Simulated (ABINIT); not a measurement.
**Converging GW for TaNbAg2O6 (P4/mmm) in ABINIT**

What does each rung of G0W0 on TaNbAg2O6 (P4/mmm) cost, and what does it buy?

Calculated with ABINIT 10.8.3; LDA and many-body steps on it, plane waves.

### Step 1. The structure

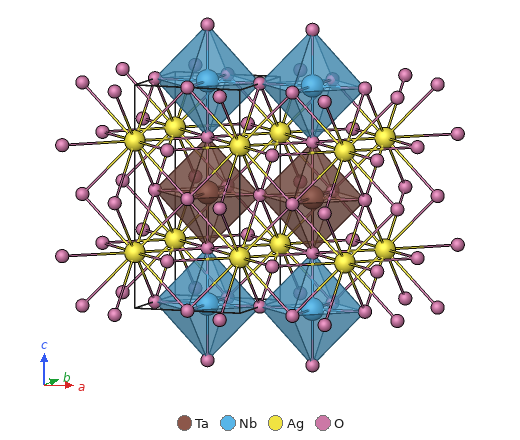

The cell as given, slightly off an axis (tantalum brown, niobium blue, silver yellow, oxygen pink). 2×1×1 cells are drawn. Some periodic images of atoms are drawn too.

The cell and positions are those that the Materials Project relaxed with its own functionals (PBE, PBE+U or r2SCAN), kept fixed. Spin-orbit coupling is left out unless a step names it.

### Step 2. Empty states on the mesh, 2×2×1 mesh, 283 bands

This step: ABINIT 10.8.3; DFT, LDA, plane waves, norm-conserving pseudopotentials.

The sums over transitions need many empty states on a uniform mesh; this step solves for them.

The input, run.abi:

```
acell 3*1.0 Angstrom
rprim 
  4.008597000000 0.000000000000 0.000000000000
  0.000000000000 4.008597000000 0.000000000000
  0.000000000000 0.000000000000 8.022233000000
ntypat 4
znucl 73 41 47 8
natom 10
typat 1 2 3 3 4 4 4 4 4 4
xred 
  0.500000000000 0.500000000000 0.500000000000
  0.500000000000 0.500000000000 0.000000000000
  0.000000000000 0.000000000000 0.750000000000
  0.000000000000 0.000000000000 0.250000000000
  0.500000000000 0.000000000000 0.000000000000
  0.500000000000 0.000000000000 0.500000000000
  0.500000000000 0.500000000000 0.748523000000
  0.500000000000 0.500000000000 0.251477000000
  0.000000000000 0.500000000000 0.000000000000
  0.000000000000 0.500000000000 0.500000000000
pp_dirpath "pseudos"
pseudos "Ta.upf, Nb.upf, Ag.upf, O.upf"
ecut 39
ngkpt 2 2 1
nshiftk 1
shiftk 0 0 0
kptopt 1
chksymbreak 0
iscf -2
irdden 1
istwfk *1
nband 283
nbdbuf 24
tolwfr 1e-09
nstep 60
prtvol 0
indata_prefix "in"
outdata_prefix "out"
tmpdata_prefix "tmp"
```

Command:

```console
$ OMP_NUM_THREADS=1 mpirun -n 4 abinit run.abi > log
```

Numbers of over 12 decimals in the logs are rounded to 6 here.

Output:

```text
.Version 10.8.3 of ABINIT. v10.8.2 released Aug 2026.

 Symmetries : space group P4/m m m (#123); Bravais tP (primitive tetrag.)
[... echo of the input left out ...]
== DATASET  1 ==================================================================
-   mpi_nproc: 4, omp_nthreads: 1 (-1 if OMP is not activated)
-    --> not optimal distribution: autoparal keyword recommended in input file <--

--- !DatasetInfo
iteration_state: {dtset: 1, }
dimensions: {natom: 10, nkpt: 3, mband: 283, nsppol: 1, nspinor: 1, nspden: 1, mpw: 10142, }
cutoff_energies: {ecut:  39.0, pawecutdg:  -1.0, }
[...]
2.97573    2.98909    2.99298    2.99376    2.99376    3.00498    3.01034    3.01679
   3.01779    3.05199    3.05204    3.06871    3.06913    3.06986    3.08179    3.08380
   3.09269    3.09759    3.10427
 prteigrs : prtvol=0 or 1, do not print more k-points.

== END DATASET(S) ==============================================================
================================================================================

 -outvars: echo values of variables after computation  --------
            nband         283
             nkpt           3
          spgroup         123
 [... the other variables as echoed above ...]

 Calculation completed.
```

Wall time 5.4 min (4 MPI ranks of Arm Neoverse N1, shared host); peak memory 0.49 GiB; 21 min of CPU time.

This step gave:

```
gap                                                           : 1.353 eV
k of the valence top                                          : 0.5, 0, 0
k of the conduction bottom                                    : 0, 0, 0
least direct gap                                              : 1.543 eV
k points computed                                             : 3
lowest point of the top converged band, above the valence top : 72.3918 eV
```

On this mesh the gap is 1.353 eV.

The density comes from a self-consistent run that is not shown.

### Step 3. Screening, 2×2×1 mesh, 76 bands, screening to 62.6 eV

The RPA dielectric matrix is built and inverted for each q.

This step: RPA screening on LDA, plane waves, norm-conserving pseudopotentials.

run.abi: that of step 2 with these lines changed.

```diff
@@ -28,10 +28,11 @@
 chksymbreak 0
-iscf -2
-irdden 1
 istwfk *1
-nband 283
-nbdbuf 24
-tolwfr 1e-09
-nstep 60
-prtvol 0
+occopt 1
+irdwfk 1
+optdriver 3
+nband 76
+ecuteps 2.3
+inclvkb 2
+awtr 1
+symchi 1
 indata_prefix "in"
```

Output:

```text
.Version 10.8.3 of ABINIT. v10.8.2 released Aug 2026.

 Symmetries : space group P4/m m m (#123); Bravais tP (primitive tetrag.)
[... echo of the input left out ...]
== DATASET  1 ==================================================================
-   mpi_nproc: 4, omp_nthreads: 1 (-1 if OMP is not activated)

--- !DatasetInfo
iteration_state: {dtset: 1, }
dimensions: {natom: 10, nkpt: 3, mband: 76, nsppol: 1, nspinor: 1, nspden: 1, mpw: 10142, }
cutoff_energies: {ecut:  39.0, pawecutdg:  -1.0, }
electrons: {nelect:   1.00000000E+02, charge:   0.00000000E+00, occopt:   1.00000000E+00, tsmear:   1.00000000E-02, }

 SCREENING: Calculation of the susceptibility and dielectric matrices

 Based on a program developped by R.W. Godby, V. Olevano, G. Onida, and L. Reining.
 Incorporated in ABINIT by V. Olevano, G.-M. Rignanese, and M. Torrent.
.Using double precision arithmetic ; gwpc =  8

[... cell and pseudopotentials left out ...]
--------------------------------------------------------------------------------

 ==== K-mesh for the wavefunctions ====
 Number of points in the irreducible wedge :     3
[... list of points left out ...]
 Together with 16 symmetry operations and time-reversal symmetry
 yields     4 points in the full Brillouin Zone.

 ==== Q-mesh for the screening function ====
 Number of points in the irreducible wedge :     3
[... list of points left out ...]
 Together with 16 symmetry operations and time-reversal symmetry
 yields     4 points in the full Brillouin Zone.

 setmesh: FFT mesh size selected  =    27x   27x   54
          total number of points  =        39366

 vcoul_init : cutoff-mode = AUXILIARY_FUNCTION
 q-points for optical limit:   1
     1)      0.000010    0.000020    0.000030

- screening: taking advantage of time-reversal symmetry
- Maximum band index for partially occupied states nbvw = 50
- Remaining bands to be divided among processors   nbcw = 26
- Number of bands treated by each node ~6

 Number of electrons calculated from density =  100.0000; Expected =  100.0000
 average of density, n =  0.114954
 r_s =    1.2758
 omega_plasma =   32.7052 [eV]

 calculating chi0 at frequencies [eV] :
  1    0.000000E+00    0.000000E+00
  2    0.000000E+00    3.270523E+01

--------------------------------------------------------------------------------
  q-point number  1        q = ( 0.000000, 0.000000, 0.000000) [r.l.u.]
--------------------------------------------------------------------------------
[... chi0 elements left out ...]
 For q-point:  0.000010 0.000020 0.000030
  dielectric constant =  14.5449
  dielectric constant without local fields =  15.1227

  Average fulfillment of the sum rule on Im[epsilon] for q-point    1 :     20.41  [%]
[... wings left out ...]
  q-point number  2        q = ( 0.500000, 0.000000, 0.000000) [r.l.u.]
--------------------------------------------------------------------------------
[... chi0 elements left out ...]
  Average fulfillment of the sum rule on Im[epsilon] for q-point    2 :     22.28  [%]

 [... 1 further q-points ...]
```

Run time: 36 s. Hardware: 4 MPI ranks; peak memory 1.7 GiB; 2.4 min of CPU time.

Numbers from this step:

```yaml
eps_infinity_with_local_fields_on_this_mesh_along_the_program_s_q_direction: 14.54
the_same_without_local_fields: 15.12
plasma_frequency: 32.71 eV
plane_waves_in_the_screening_matrix: 151
```

Local fields lower ε∞ by 4 %. On a Γ-centred mesh this coarse the value itself is usually too large, while a short band sum pulls it down.

### Step 4. 76 bands, 62.6 eV

The self-energy is evaluated for the states that the input lists, and the levels follow from it, in one-shot runs by the linearised quasiparticle equation.

This step: G0W0 on LDA, plane waves, norm-conserving pseudopotentials.

run.abi: that of step 3 with these lines changed.

```diff
@@ -31,8 +31,17 @@
 irdwfk 1
-optdriver 3
+optdriver 4
 nband 76
+gwcalctyp 0
+ecutsigx 39
+symsigma 1
+nkptgw 2
+kptgw 
+  0.5000000000 0.0000000000 0.0000000000
+  0.0000000000 0.0000000000 0.0000000000
+bdgw 
+  49 52
+  49 52
 ecuteps 2.3
-inclvkb 2
-awtr 1
-symchi 1
+irdscr 1
+ppmodel 1
 indata_prefix "in"
```

Output:

```text
.Version 10.8.3 of ABINIT. v10.8.2 released Aug 2026.

 Symmetries : space group P4/m m m (#123); Bravais tP (primitive tetrag.)
[... echo of the input left out ...]
== DATASET  1 ==================================================================
-   mpi_nproc: 4, omp_nthreads: 1 (-1 if OMP is not activated)

--- !DatasetInfo
iteration_state: {dtset: 1, }
dimensions: {natom: 10, nkpt: 3, mband: 76, nsppol: 1, nspinor: 1, nspden: 1, mpw: 10142, }
cutoff_energies: {ecut:  39.0, pawecutdg:  -1.0, }
electrons: {nelect:   1.00000000E+02, charge:   0.00000000E+00, occopt:   1.00000000E+00, tsmear:   1.00000000E-02, }

 SIGMA: Calculation of the GW corrections

 Based on a program developped by R.W. Godby, V. Olevano, G. Onida, and L. Reining.
 Incorporated in ABINIT by V. Olevano, G.-M. Rignanese, and M. Torrent.
.Using double precision arithmetic ; gwpc =  8

[... cell and pseudopotentials left out ...]
--------------------------------------------------------------------------------

 ==== K-mesh for the wavefunctions ====
 Number of points in the irreducible wedge :     3
[... list of points left out ...]
 Together with 16 symmetry operations and time-reversal symmetry
 yields     4 points in the full Brillouin Zone.

 ==== Q-mesh for screening function ====
 Number of points in the irreducible wedge :     3
[... list of points left out ...]
 Together with 16 symmetry operations and time-reversal symmetry
 yields     4 points in the full Brillouin Zone.

 vcoul_init : cutoff-mode = AUXILIARY_FUNCTION
 q-points for optical limit:   1
     1)      0.000010    0.000020    0.000030
 setmesh: FFT mesh size selected  =    45x   45x   90
          total number of points  =       182250

 Number of electrons calculated from density =  100.0000; Expected =  100.0000
 average of density, n =  0.114954
 r_s =    1.2758
 omega_plasma =   32.7052 [eV]

 === KS Band Gaps ===
  >>>> For spin  1
   Minimum direct gap =   1.5427 [eV], located at k-point      :   0.0000  0.0000  0.0000
   Fundamental gap    =   1.3530 [eV], Top of valence bands at :   0.5000  0.0000  0.0000
                                       Bottom of conduction at :   0.0000  0.0000  0.0000
 SIGMA fundamental parameters:
 PLASMON POLE MODEL  1
 number of plane-waves for SigmaX                10119
 number of plane-waves for SigmaC and W            151
 number of plane-waves for wavefunctions         10119
 number of bands                                    76
 number of independent spin polarizations            1
 number of spinorial components                      1
 number of k-points in IBZ                           3
 number of q-points in IBZ                           3
 number of symmetry operations                      16
 number of k-points in BZ                            4
 number of q-points in BZ                            4
 number of frequencies for dSigma/dE                 9
 frequency step for dSigma/dE [eV]                0.25
 number of omega for Sigma on real axis              0
 max omega for Sigma on real axis  [eV]           0.00
 zcut for avoiding poles [eV]                     0.10

 EPSILON^-1 parameters (SCR file):
 dimension of the eps^-1 matrix on file            151
 dimension of the eps^-1 matrix used               151
 number of plane-waves for wavefunctions         10119
 number of bands                                    76
 number of q-points in IBZ                           3
 number of frequencies                               2
 number of real frequencies                          1
 number of imag frequencies                          1

 matrix elements of self-energy operator (all in [eV])

 Perturbative Calculation

--- !SelfEnergy_ee
iteration_state: {dtset: 1, }
kpoint     : [   0.500,    0.000,    0.000, ]
spin       : 1
KS_gap     :    1.566
QP_gap     :    3.356
Delta_QP_KS:    1.790
data: !SigmaeeData |
     Band     E0 <VxcDFT>   SigX SigC(E0)      Z dSigC/dE  Sig(E)    E-E0       E
       49   5.648 -22.907 -28.750   5.551   0.756  -0.322 -23.128  -0.221   5.427
       50   5.832 -21.305 -26.516   5.515   0.745  -0.342 -21.079   0.227   6.059
       51   7.398 -15.771  -9.536  -3.711   0.799  -0.251 -13.754   2.017   9.415
       52   9.630 -18.672 -12.544  -3.542   0.765  -0.308 -16.695   1.977  11.608

--- !SelfEnergy_ee
iteration_state: {dtset: 1, }
kpoint     : [   0.000,    0.000,    0.000, ]
spin       : 1
KS_gap     :    1.543
QP_gap     :    3.673
Delta_QP_KS:    2.130
data: !SigmaeeData |
     Band     E0 <VxcDFT>   SigX SigC(E0)      Z dSigC/dE  Sig(E)    E-E0       E
       49   5.643 -22.907 -28.755   5.568   0.758  -0.319 -23.120  -0.212   5.430
       50   5.643 -22.907 -28.755   5.568   0.758  -0.319 -23.120  -0.212   5.430
       51   7.185 -16.383 -10.292  -3.677   0.795  -0.258 -14.465   1.918   9.103
       52   7.337 -12.228  -6.863  -3.335   0.820  -0.219 -10.562   1.666   9.003

== END DATASET(S) ==============================================================
================================================================================

 -outvars: echo values of variables after computation  --------
           etotal      0.0000000000E+00
            nband          76
             nkpt           3
          spgroup         123
 [... the other variables as echoed above ...]

 Calculation completed.
```

Wall time 12 s (4 MPI ranks); peak memory 1 GiB; 49 s of CPU time.

Numbers from this step:

| Item | Value |
| --- | --- |
| G0W0 gap on the points computed | 2.944 eV |
| starting gap on the mesh | 1.353 eV |
| k of the valence top | 0.5, 0, 0 |
| k of the conduction bottom | 0, 0, 0 |
| Z at the valence top | 0.745 |
| Z at the conduction bottom | 0.82 |
| least direct G0W0 gap on the computed points | 3.356 eV |

The gap on the mesh goes from 1.35 eV to 2.94 eV, a correction of +1.59 eV.

### Step 5. Screening, 2×2×1 mesh, 135 bands, screening to 114.3 eV

This step: RPA screening on LDA, plane waves, norm-conserving pseudopotentials.

run.abi: that of step 4 with these lines changed.

```diff
@@ -31,17 +31,8 @@
 irdwfk 1
-optdriver 4
-nband 76
-gwcalctyp 0
-ecutsigx 39
-symsigma 1
-nkptgw 2
-kptgw 
-  0.5000000000 0.0000000000 0.0000000000
-  0.0000000000 0.0000000000 0.0000000000
-bdgw 
-  49 52
-  49 52
-ecuteps 2.3
-irdscr 1
-ppmodel 1
+optdriver 3
+nband 135
+ecuteps 4.2
+inclvkb 2
+awtr 1
+symchi 1
 indata_prefix "in"
```

Output:

```text
.Version 10.8.3 of ABINIT. v10.8.2 released Aug 2026.

 Symmetries : space group P4/m m m (#123); Bravais tP (primitive tetrag.)
[... echo of the input left out ...]
== DATASET  1 ==================================================================
-   mpi_nproc: 4, omp_nthreads: 1 (-1 if OMP is not activated)

--- !DatasetInfo
iteration_state: {dtset: 1, }
dimensions: {natom: 10, nkpt: 3, mband: 135, nsppol: 1, nspinor: 1, nspden: 1, mpw: 10142, }
cutoff_energies: {ecut:  39.0, pawecutdg:  -1.0, }
electrons: {nelect:   1.00000000E+02, charge:   0.00000000E+00, occopt:   1.00000000E+00, tsmear:   1.00000000E-02, }

 SCREENING: Calculation of the susceptibility and dielectric matrices

 Based on a program developped by R.W. Godby, V. Olevano, G. Onida, and L. Reining.
 Incorporated in ABINIT by V. Olevano, G.-M. Rignanese, and M. Torrent.
.Using double precision arithmetic ; gwpc =  8

[... cell and pseudopotentials left out ...]
--------------------------------------------------------------------------------

 ==== K-mesh for the wavefunctions ====
 Number of points in the irreducible wedge :     3
[... list of points left out ...]
 Together with 16 symmetry operations and time-reversal symmetry
 yields     4 points in the full Brillouin Zone.

 ==== Q-mesh for the screening function ====
 Number of points in the irreducible wedge :     3
[... list of points left out ...]
 Together with 16 symmetry operations and time-reversal symmetry
 yields     4 points in the full Brillouin Zone.

 setmesh: FFT mesh size selected  =    30x   30x   60
          total number of points  =        54000

 vcoul_init : cutoff-mode = AUXILIARY_FUNCTION
 q-points for optical limit:   1
     1)      0.000010    0.000020    0.000030

- screening: taking advantage of time-reversal symmetry
- Maximum band index for partially occupied states nbvw = 50
- Remaining bands to be divided among processors   nbcw = 85
- Number of bands treated by each node ~21

 Number of electrons calculated from density =  100.0000; Expected =  100.0000
 average of density, n =  0.114954
 r_s =    1.2758
 omega_plasma =   32.7052 [eV]

 calculating chi0 at frequencies [eV] :
  1    0.000000E+00    0.000000E+00
  2    0.000000E+00    3.270523E+01

--------------------------------------------------------------------------------
  q-point number  1        q = ( 0.000000, 0.000000, 0.000000) [r.l.u.]
--------------------------------------------------------------------------------
[... chi0 elements left out ...]
 For q-point:  0.000010 0.000020 0.000030
  dielectric constant =  14.7214
  dielectric constant without local fields =  15.4876

  Average fulfillment of the sum rule on Im[epsilon] for q-point    1 :     42.83  [%]
[... wings left out ...]
  q-point number  2        q = ( 0.500000, 0.000000, 0.000000) [r.l.u.]
--------------------------------------------------------------------------------
[... chi0 elements left out ...]
  Average fulfillment of the sum rule on Im[epsilon] for q-point    2 :     45.27  [%]

 [... 1 further q-points ...]
```

It took 98 s on 4 MPI ranks; peak memory 1.9 GiB.

This step gave:

```
ε∞ with local fields, on this mesh, along the program's q direction : 14.72
the same without local fields                                       : 15.49
plasma frequency                                                    : 32.71 eV
plane waves in the screening matrix                                 : 353
```

[end of part 1 of 2]

[Paths, hosts, dates, memory and timing lines, banners, echoed tables and standing remarks are left out of the program output.]

[Logs are printed without paths, hosts, clocks, repeated set-up lines and the standing remarks that a program may print on its own settings, such as how far it seeks lower states.]

[Runs of the session that timed out or met a known fault of the program may be left out.]

[Hosts, paths, dates, database ids (printed as entryN), source tags and the programs' standing remarks are cut or masked in the printed files.]

[G0W0 gaps are taken among the corrected bands and points alone; a level outside them can change the order at an edge.]

[Where the unnamed code stands beside ABINIT at settings called matched, ABINIT's density can come from a denser mesh and the files from another edition; pairs whose starting gaps differed by over 0.03 eV were left out, so agreement reads better than it is.]
